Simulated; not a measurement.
# KNiF₃: constrained or rigid moments?

KNiF₃ (space group Pm3̄m, No. 221), a = 4.008 Å. Both sets of couplings belong to the same antiferromagnetic state, computed with PBEsol+U (a plane-wave cutoff of 420 eV and 4 × 8 × 8 k-points for the magnetic cell of 10 atoms), with U = 6 eV on Ni d. One comes from small turns of the moments, whose directions were held while everything else could respond; the other from the magnetic force theorem: the moments turn rigidly by small angles and nothing else responds. Energies follow E = −Σ J(ij) e(i)·e(j) with each pair counted twice, so J > 0 favours parallel moments.

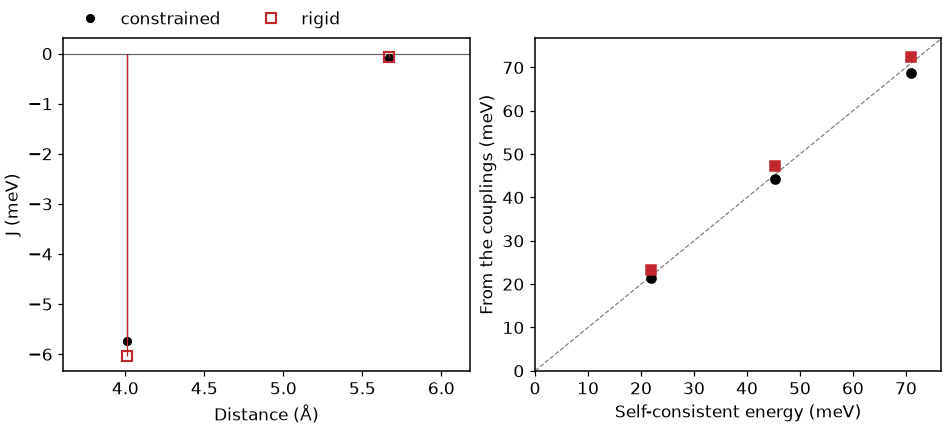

At 4.01 Å, where coupling is strongest, J is −5.73 meV with constrained and −6.03 meV with rigid moments. The second plot sets the energies of three other collinear orders, as the couplings predict them, against self-consistent runs (all per magnetic atom and from this state). The constrained set is off by 2.25 meV at most, the rigid one by 1.89 meV, and neither is better throughout. Rigid moments are the cheaper approximation; they can miss the size of a coupling and at times its sign. The measured Néel temperature is about 245 K (arXiv:2110.13026). The cell is a computed one from the Materials Project, not a measured one.

Measured cost of the runs behind these results (PBEsol+U, spin-polarised, KNiF3, cutoff 420 eV), all on 4 threads of Arm Neoverse V2, shared host:

| run | atoms | k-mesh | runs | wall time |
| --- | --- | --- | --- | --- |
| SCF | 5 | 8×8×8 | 1 | 6.7 s |
| SCF | 10 | 8×8×4 | 1 | 12 s |
| SCF | 10 | 8×4×8 | 1 | 8.8 s |
| SCF, exchange couplings and bands, from a saved state | 10 | 4×8×8 | 2 | 34 s to 3.4 min each |

Each time is that of one step. Some steps read the files of earlier runs, which need not all be listed here.
